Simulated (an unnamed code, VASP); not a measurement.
**CaF2 (CaF2 (Fm-3m)): VASP beside the unnamed code**

Aim: how closely do two programs agree when they are given the same cell, functional and k mesh? The structure shown is the end of the unnamed-code relaxation below.

Calculated with the unnamed code; plane waves, with VASP 6.6.1 beside it; single point at PBE.

## (1) The starting structure

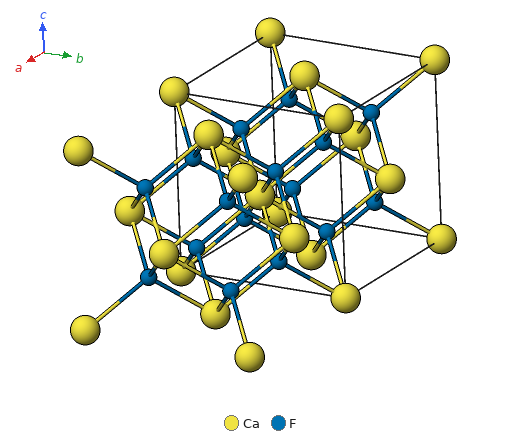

The cell as given, slightly off an axis (calcium yellow, fluorine blue). 2×1×1 cells are drawn. This picture shows the conventional cell, with its axes. Some periodic images of atoms are drawn too.

## (2) the unnamed code: relaxation, PBE

The unnamed code runs on its default PAW (the set named soft_2) files.

This run makes the geometry at which the two programs are then compared.

Contents of input.yaml:

```yaml
crystal:
  lattice:
    - [0.0, 2.731, 2.731]
    - [2.731, 0.0, 2.731]
    - [2.731, 2.731, 0.0]
  atoms:
    - { symbol: Ca, position: [0.0, 0.0, 0.0] }
    - { symbol: F, position: [0.25, 0.25, 0.25] }
    - { symbol: F, position: [0.75, 0.75, 0.75] }
basis:
  ecutwfc: 420
  xc_grid: 2
hamiltonian:
  xc: pbe
kpoints:
  mp_grid: { grid: [9, 9, 9] }
scf:
  occupations: { method: fixed }
  max_iter: 120
relax:
  f_tol: 0.005
  max_steps: 60
  cell: {}
output:
  forces: true
  stress: true
checkpoint:
  write: "../cell.run"
  compress: false
  write_wavefunctions: false
  write_every: 100000
```

Launch:

```bash
> dft run input.yaml --threads 4 --pin off --max-ram 14131MiB --backend cpu --events-out ev --progress --plain --runs-dir out
```

Numbers of over 12 decimals in the logs are rounded to 6 here.

The program printed:

```text
Engine: dft, x86_64-unknown-linux-gnu
Pseudopotentials: kind: paw
Pseudopotential: Ca, paw, valence charge 10, recommended cutoff 420 eV (normal), Ca.paw
Pseudopotential: F, paw, valence charge 7, recommended cutoff 420 eV (normal), F.paw
Functional definition: PBE
  parameter kappa = 0.804
  parameter beta = 0.066725
  exchange = pbe_x(kappa = kappa, mu = beta*pi^2/3)
  correlation = pbe_c(beta = beta)
Crystal: 3 atoms, lattice volume = 40.738 Å³
Basis set: ecut = 420 eV, 821 PW (Γ), exchange–correlation on 54×54×54 points (8 copies of the dense FFT grid, shifted against one another)
Bands: 16, of which v1, the nominal top of the filled ones, is band 12 counted from 1 (11 counted from 0)
Symmetry: 48 space group operations
Space group: Fm-3m (ITA 225), of the structure as read, at distance tolerance 3.4e-5 Å
k-points: 35 of 729
Non-local potential: Ca, projectors of the file, l = 0: 3, l = 1: 2, l = 2: 2
Non-local potential: F, projectors of the file, l = 0: 2, l = 1: 2, l = 2: 1
PAW form: soft (Blöchl's): semilocal exchange-correlation on the pseudo side does not see the compensation charge
PAW one-centre angular grid: Ca, 110 points (default); XC on 64 Gauss nodes
PAW one-centre angular grid: F, 110 points (default); XC on 64 Gauss nodes
Initial density: superposition of atomic densities (neutral atoms: chi_scale 0, normalization atom), corrected by the library's trained network
Initial wavefunctions: pseudopotential atomic-orbital guess
Functional: x = pbe(κ = 0.804, μ = 0.219515), c = pbe(β = 0.066725)
SCF iter   1: F=—  HF=-3439.803410 eV  |F-HF|=—  |Δ(HF+E_count)|=         —  Δρ=8.32e-4  dr2=1.68e-4  ethr=1.77e-3  ⟨swp⟩=4.6  Hψ=2857  notcnv=0  defer=34
preconditioner: auto → none  [insulator: Δε(μ)=7.324 eV  Ē_g=18.425 eV  n_scr=14 (ndim 8)  ℏωp=27.3 eV  f_vac=0.118  ε∞_Penn≈3.2]
SCF iter   2: F=—  HF=-3439.803715 eV  |F-HF|=—  |Δ(HF+E_count)|=   3.05e-4  Δρ=1.00e-3  dr2=2.95e-4  ethr=7.00e-7  ⟨swp⟩=2.1  Hψ=1337  notcnv=0  defer=66
SCF iter   3: F=—  HF=-3439.803670 eV  |F-HF|=—  |Δ(HF+E_count)|=   4.49e-5  Δρ=3.36e-4  dr2=3.56e-5  ethr=7.00e-7  ⟨swp⟩=2.0  Hψ=799  notcnv=0  defer=51
SCF iter   4: F=—  HF=-3439.803449 eV  |F-HF|=—  |Δ(HF+E_count)|=   2.21e-4  Δρ=4.94e-5  dr2=3.11e-7  ethr=1.48e-7  ⟨swp⟩=2.0  Hψ=939  notcnv=0  defer=54
SCF iter   5: F=—  HF=-3439.803452 eV  |F-HF|=—  |Δ(HF+E_count)|=   3.08e-6  Δρ=3.08e-5  dr2=2.96e-7  ethr=1.30e-9  ⟨swp⟩=2.0  Hψ=980  notcnv=0  defer=56
SCF iter   6: F=-3439.803452 eV  HF=-3439.803452 eV  |F-HF|=4.88e-8  |Δ(HF+E_count)|=   5.11e-8  Δρ=1.25e-5  dr2=5.71e-8  ethr=4.17e-10  ⟨swp⟩=2.7  Hψ=1887  notcnv=0
SCF 1 converged in 6 iterations: F = -3439.803452 eV  dr2 = 5.71e-8
  greatest PAW one-centre occupation: 0.995 electrons in one spin orbital (limit 2), on the Ca atom at site 0 (counted from 0), in its partial waves of l = 0
relax step   1: F+E_penalty+E_count = -3439.80345207 eV  Δ(F+E_penalty+E_count) = +0.000e0 eV  max|allowed force component| = 3.662e-18 eV/Å  Δτ_max = 0.0000 Å  P = +2.204 GPa  Ω = 40.738 Å³  (6 SCF iters, dr2 threshold 1.00e-7 eV, accepted)
[...]
relax step   2: F+E_penalty+E_count = -3439.80698581 eV  Δ(F+E_penalty+E_count) = -3.534e-3 eV  max|allowed force component| = 2.390e-17 eV/Å  Δτ_max = 0.0000 Å  P = +0.214 GPa  Ω = 41.632 Å³  energy of the carried Pulay correction = -3.134e-3 eV  (5 SCF iters, dr2 threshold 3.00e-7 eV, accepted)
[...]
relax step   3: F+E_penalty+E_count = -3439.80671233 eV  Δ(F+E_penalty+E_count) = +2.735e-4 eV  max|allowed force component| = 2.506e-17 eV/Å  Δτ_max = 0.0000 Å  P = +0.006 GPa  Ω = 41.730 Å³  energy of the carried Pulay correction = -3.476e-3 eV  (4 SCF iters, dr2 threshold 1.15e-7 eV, accepted)
[...]
relax step   4: F+E_penalty+E_count = -3439.81074436 eV  Δ(F+E_penalty+E_count) = -4.032e-3 eV  max|allowed force component| = 2.621e-17 eV/Å  Δτ_max = 0.0000 Å  P = +0.211 GPa  Ω = 41.730 Å³  stress off target by 2.11e-1 GPa  SCF on the basis re-selected at this cell (its energy is not comparable with the rows above)  (6 SCF iters)
[...]
relax step   5: F+E_penalty+E_count = -3439.81046282 eV  Δ(F+E_penalty+E_count) = +2.815e-4 eV  max|allowed force component| = 3.161e-17 eV/Å  Δτ_max = 0.0000 Å  P = +0.015 GPa  Ω = 41.831 Å³  energy of the carried Pulay correction = -3.525e-4 eV  (4 SCF iters, dr2 threshold 1.12e-7 eV, accepted)
[...]
relax step   6: F+E_penalty+E_count = -3439.81084702 eV  Δ(F+E_penalty+E_count) = -3.842e-4 eV  max|allowed force component| = 3.662e-17 eV/Å  Δτ_max = 0.0000 Å  P = +0.024 GPa  Ω = 41.831 Å³  stress off target by 2.39e-2 GPa  SCF on the basis re-selected at this cell (its energy is not comparable with the rows above)  (5 SCF iters)
basis re-selected at this cell: Δ(F+E_penalty+E_count) = -3.842e-4 eV, ΔP = +0.009 GPa vs the last step (what re-selecting the basis moved, of the pressure what is left beyond the Pulay correction that the steps carried, after the strain that the cell walked since its last selection, with what the two solves' SCF thresholds leave and, on support functions, any second-order correction that the steps lacked; it is no m [...]
SCF converged after 5 iterations
Free energy (F): -3439.810847 eV
Harris-Foulkes:  -3439.810847 eV  (|F-HF|=1.36e-12)
Internal energy: -3439.810847 eV  (E = F + TS)
E sigma→0 (E₀):  -3439.810847 eV
Fermi energy:    3.057731 eV
--- Per-component energies (eV) ---
  E_band       = -192.907869
  E_kinetic    = 693.075253
  E_local      = -1810.182972  (includes V_loc(G=0)·N_el)
  E_nonlocal   = 210.008829
  E_hartree    = 644.597529
  E_xc         = -298.821170
  E_vxc        = -378.290950  (∫ρ·V_xc dr)
  E_paw        = -1259.459094  (= ΣΔE_a)
  E_vpaw       = -196.717146  (= ΣTr[D̂ρ^β])
  E_aug_tail   = 0.004085  (compensation charges beyond the density's cutoff)
  E_ewald      = -1619.033307
  E_smearing   = -0.000000  (= −TS)
  E_closure    = -0.000000  (closes the sum)
  Σ components = -3439.810847   (vs F -3439.810847, Δ=0.00e0)
--- Forces (eV/Å), atoms counted from 1 ---
  atom   1  Ca    -0.00000000     0.00000000     0.00000000
  atom   2  F      0.00000000     0.00000000     0.00000000
  atom   3  F     -0.00000000    -0.00000000    -0.00000000
  max |Σ_I F_I| component: 4.63e-18 eV/Å
--- Stress (GPa, compression-positive) ---
        0.023857      -0.000000      -0.000000
       -0.000000       0.023857       0.000000
       -0.000000       0.000000       0.023857
  P = ⅓ Tr σ = 0.0239 GPa (0.239 kbar)
--- Relaxed structure (4 steps of the walk, 4 accepted, 2 SCFs on fresh bases) ---
  F+E_penalty+E_count = -3439.81084702 eV   max|allowed force component| = 3.662e-17 eV/Å   (the final SCF, on the basis selected at the relaxed cell)
  cell:  # Å, volume = 41.8309 Å³
    - [0, 2.755218, 2.755218]
    - [2.755218, 0, 2.755218]
    - [2.755218, 2.755218, 0]
  atoms:
    - { symbol: Ca, position: [0, 0, 0] }
    - { symbol: F, position: [0.25, 0.25, 0.25] }
    - { symbol: F, position: [0.75, 0.75, 0.75] }
```

Run time: 1.3 s. Hardware: 4 threads of Intel Xeon Platinum 8559C (Emerald Rapids), shared host; peak memory 0.36 GiB.

The column dr2 measures how far the density is from self-consistency, as an energy; F and HF (Harris–Foulkes) agree once it is small.

## (3) VASP: single point, PBE

The same cell, functional and mesh now go to VASP, with its own data sets and cutoff.

Lines of VASP's logs that name or quote its potential files are left out.

Contents of INCAR:

```
SYSTEM = CaF2
PREC = Accurate
ENCUT = 520
EDIFF = 1E-06
NELM = 100
ISMEAR = 0
SIGMA = 0.01
LREAL = .FALSE.
ALGO = Normal
GGA = PE
NBANDS = 18
LORBIT = 11
LWAVE = .FALSE.
LCHARG = .FALSE.
KPAR = 2
ISIF = 2
```

Contents of POSCAR:

```
CaF2
1.0
    0.0000000000      2.7552176109      2.7552176109
    2.7552176109      0.0000000000      2.7552176109
    2.7552176109      2.7552176109      0.0000000000
Ca F
1 2
Direct
    0.0000000000      0.0000000000      0.0000000000
    0.2500000000      0.2500000000      0.2500000000
    0.7500000000      0.7500000000      0.7500000000
```

Contents of KPOINTS:

```
Automatic mesh
0
Gamma
9 9 9
0 0 0
```

Potentials, in the order of the species: Ca_sv and F (PBE family, release 64).

Launch:

```bash
> mpirun -np 2 vasp_std
```

The program printed:

```text
[banner, memory and clock lines left out]
running    2 mpi-ranks, on    1 nodes
 distrk:  each k-point on    1 cores,    2 groups
 distr:  one band on    1 cores,    1 groups

 POSCAR found type information on POSCAR CaF
 POSCAR found :  2 types and       3 ions
 LDA part: xc-table for (Slater+PW92), standard interpolation
 POSCAR, INCAR and KPOINTS ok, starting setup
 FFT: planning ... GRIDC
 FFT: planning ... GRID_SOFT
 FFT: planning ... GRID
 WAVECAR not read
 entering main loop
       N       E                     dE             d eps       ncg     rms          rms(c)
DAV:   1     0.214704283766E+03    0.21470E+03   -0.13670E+04  1260   0.135E+03
DAV:   2    -0.753553810988E+01   -0.22224E+03   -0.21610E+03  1580   0.354E+02
DAV:   3    -0.182894136607E+02   -0.10754E+02   -0.10726E+02  1380   0.840E+01
DAV:   4    -0.186478730016E+02   -0.35846E+00   -0.35819E+00  2094   0.124E+01
DAV:   5    -0.186503817893E+02   -0.25088E-02   -0.25087E-02  1390   0.114E+00    0.803E+00
DAV:   6    -0.173140779030E+02    0.13363E+01   -0.61758E+00  1302   0.169E+01    0.309E+00
DAV:   7    -0.173165586514E+02   -0.24807E-02   -0.15348E-01  1544   0.358E+00    0.171E+00
DAV:   8    -0.173358209700E+02   -0.19262E-01   -0.39006E-02  1482   0.216E+00    0.184E-01
DAV:   9    -0.173394729843E+02   -0.36520E-02   -0.79472E-03  1632   0.631E-01    0.140E-01
DAV:  10    -0.173402385333E+02   -0.76555E-03   -0.14213E-03  1386   0.307E-01    0.166E-02
DAV:  11    -0.173402578458E+02   -0.19313E-04   -0.49680E-05  1612   0.616E-02    0.988E-03
DAV:  12    -0.173402646862E+02   -0.68404E-05   -0.14544E-05  1554   0.343E-02    0.448E-03
DAV:  13    -0.173402645201E+02    0.16609E-06   -0.46036E-06  1596   0.172E-02
   1 F= -.17340265E+02 E0= -.17340265E+02  d E =-.411920E-66
```

OUTCAR, selected parts (step 3):

```text
ion  position               nearest neighbor table
   1  0.000  0.000  0.000-   3 2.39   3 2.39   3 2.39   2 2.39   2 2.39   2 2.39   3 2.39   2 2.39

  LATTYP: Found a face centered cubic cell.
 ALAT       =     5.5104352218

 Subroutine GETGRP returns: Found 48 space group operations
 (whereof 48 operations were pure point group operations)

The static configuration has the point symmetry O_h .

 Found     35 irreducible k-points:

   k-points           NKPTS =     35   k-points in BZ     NKDIM =     35   number of bands    NBANDS=     18

   dimension x,y,z NGX =    30 NGY =   30 NGZ =   30
   dimension x,y,z NGXF=    60 NGYF=   60 NGZF=   60

   ENCUT  =  520.0 eV  38.22 Ry    6.18 a.u.   7.24  7.24  7.24*2*pi/ulx,y,z

   NELECT =      24.0000    total number of electrons

 k-points in reciprocal lattice and weights: Automatic mesh
   0.00000000  0.00000000  0.00000000       0.001
   0.11111111  0.00000000  0.00000000       0.011
   0.22222222  0.00000000  0.00000000       0.011
   0.33333333  0.00000000  0.00000000       0.011
   0.44444444  0.00000000  0.00000000       0.011
   0.11111111  0.11111111  0.00000000       0.008
   0.22222222  0.11111111  0.00000000       0.033
   0.33333333  0.11111111  0.00000000       0.033
   0.44444444  0.11111111  0.00000000       0.033
[...]
-0.33333333  0.44444444  0.11111111       0.033
  -0.33333333  0.44444444  0.22222222       0.033

 average (electrostatic) potential at core
       1 -46.1136       2 -76.9559       3 -76.9559

 E-fermi :  -1.0054

 k-point     1 :       0.0000    0.0000    0.0000
  band No.  band energies     occupation
    ...
      8      -3.1358      2.00000
      9      -3.1358      2.00000
     10      -1.3595      2.00000
     11      -1.3595      2.00000
     12      -1.3595      2.00000
     13       6.0145      0.00000
     14       7.9523      0.00000
     15       7.9523      0.00000
     16       9.9115      0.00000
     17       9.9115      0.00000
    ...

 k-point     2 :       0.1111    0.0000    0.0000
  band No.  band energies     occupation
    ...
      8      -3.0824      2.00000
      9      -3.0402      2.00000
     10      -1.5009      2.00000
     11      -1.4144      2.00000
     12      -1.4144      2.00000
     13       6.3310      0.00000
     14       7.9764      0.00000
     15       7.9764      0.00000
     16       9.7946      0.00000
     17       9.8818      0.00000
    ...

 k-point     3 :       0.2222    0.0000    0.0000
  band No.  band energies     occupation
    ...
      8      -2.9376      2.00000
      9      -2.8016      2.00000
     10      -1.8187      2.00000
     11      -1.5594      2.00000
     12      -1.5594      2.00000
     13       7.0964      0.00000
     14       8.0370      0.00000
     15       8.0370      0.00000
     16       9.5769      0.00000
     17       9.8068      0.00000
    ...

  Total        0.0812709      0.0812709      0.0812709      0.0000000     -0.0000000      0.0000000
  in kB        3.1127770      3.1127770      3.1127770      0.0000000     -0.0000000      0.0000000
  external PRESSURE =       3.1127770 kB  Pullay stress =       0.0000000 kB

  energy-cutoff  :      520.00
  volume of cell :       41.83
      direct lattice vectors                 reciprocal lattice vectors
     0.000000000  2.755217611  2.755217611    -0.181473869  0.181473869  0.181473869
     2.755217611  0.000000000  2.755217611     0.181473869 -0.181473869  0.181473869
     2.755217611  2.755217611  0.000000000     0.181473869  0.181473869 -0.181473869

 POSITION                                       TOTAL-FORCE (eV/Angst)
 -----------------------------------------------------------------------------------
      0.00000      0.00000      0.00000         0.000000     -0.000000     -0.000000
      1.37761      1.37761      1.37761         0.000000      0.000000      0.000000
      4.13283      4.13283      4.13283        -0.000000     -0.000000     -0.000000
 -----------------------------------------------------------------------------------
    total drift:                                0.000000     -0.000000      0.000000

  FREE ENERGIE OF THE ION-ELECTRON SYSTEM (eV)
  ---------------------------------------------------
  free  energy   TOTEN  =       -17.3402645201 eV

  energy  without entropy=      -17.3402645201  energy(sigma->0) =      -17.34026452

 total charge
# of ion       s       p       d       tot
------------------------------------------
    1        2.019   5.866   0.205   8.090
    2        1.733   4.385   0.000   6.118
    3        1.733   4.385   0.000   6.118
--------------------------------------------------
tot          5.485  14.637   0.205  20.326

[... 3 further parts left out ...]
```

The run ends at a pressure of 0.31 GPa.

## (4) Comparison

Known differences besides the PAW data sets themselves: fixed occupations in the unnamed code, narrow Gaussian smearing in VASP; the cutoff is 420 eV in the unnamed code and 520 eV in VASP; VASP leaves aspherical gradient terms in its spheres out (LASPH is not set), the unnamed code keeps them; the unnamed code's pressure holds a Pulay correction, VASP's none. Total energies have different zeros and are not compared.

Compared:

```
              quantity  unnamed  VASP  difference
        pressure (GPa)    0.02   0.31       -0.29
gap on the k mesh (eV)   7.161  7.140      +0.022
```

## (5) Looking for the cause

How far does this hang on the set-up? Further runs change one program's set-up at a time, as the table lists.

```
                                                             run  difference in gap on the k mesh (eV)
                                                        as above                                 0.022
VASP with the data sets Ca_sv_GW and F_GW and a cutoff of 790 eV                                0.0084
   VASP with the data sets Ca_sv and F_h and a cutoff of 1240 eV                                 0.016
```

## (6) What came out

* difference in gap on the k mesh (single point, PBE): 0.022 eV

In words: The difference in gap on the k mesh is 0.022 eV (single point, PBE), within the 0.08 eV picked in this series as the mark of a large difference. For single point, PBE: with VASP with the data sets Ca_sv_GW and F_GW and a cutoff of 790 eV the difference in gap on the k mesh shrinks in size, from 0.022 to 0.0084 eV. How closely two codes agree says nothing of how well the functional describes the real material.

[Lines on the potential files, build, host, timing and source positions are cut from VASP's logs without a mark.]

[Logs are printed without paths, hosts, clocks, repeated set-up lines and the standing remarks that a program may print on its own settings, such as how far it seeks lower states.]

[Hosts, paths, dates, database ids (printed as entryN), source tags and the programs' standing remarks are cut or masked in the printed files.]
